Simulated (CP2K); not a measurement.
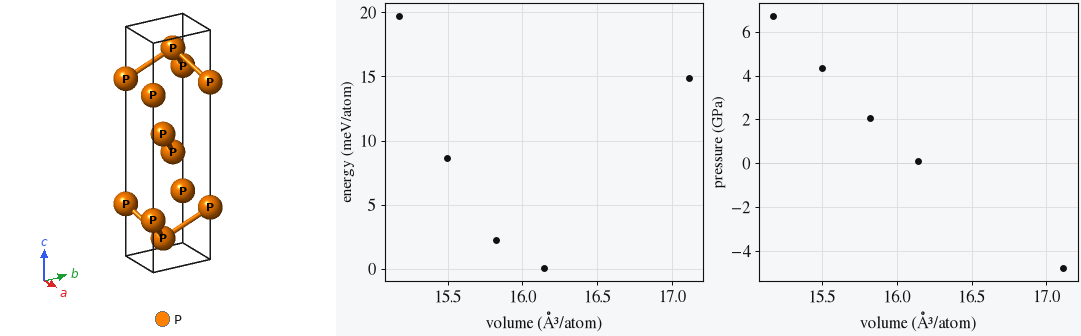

The plot gives the computed energy and pressure against volume for P, space group R-3m (No. 166). The conventional cell is drawn beside the plot.

Cell as given: a = 3.710 Å, b = 3.710 Å, c = 3.710 Å, α = 55.44°, β = 55.44°, γ = 55.44°; 2 atoms.

Method: DFT in Gaussian orbitals with a plane-wave density, no spin polarisation; energies at scaled volumes of the given cell, shape and fractions fixed, counted from the fit's minimum, third-order Birch-Murnaghan fit (CP2K 2026.2). Level: PBEsol.

- k mesh: 9×9×9
- occupations: Fermi–Dirac
- smearing width: 0.05 eV
- potentials: GTH PBE with UZH TZVP basis
- density cutoff: 6123 eV
- program settings: ngrids 4, basis sets P TZVP-MOLOPT-PBE-GTH-q5, cutoff ry 450 Ry, rel cutoff ry 60 Ry

The points at volume 16.47 Å³/atom and 16.79 Å³/atom are left out of the plot. What values does the calculation give there?

```json
{"volume (Å³/atom)": "16.47", "energy (meV/atom)": "1.62", "pressure (GPa)": "-1.68"}
{"volume (Å³/atom)": "16.79", "energy (meV/atom)": "6.68", "pressure (GPa)": "-3.32"}
```

Caveats: shape and atomic fractions are frozen while scaling, which makes layered, chain and framework solids too stiff.

Run time: the PBEsol equation of state behind this (2 atoms in its input) took 1.9 min of wall time on one thread of Arm Neoverse V2. The host was shared, so the time is rough.
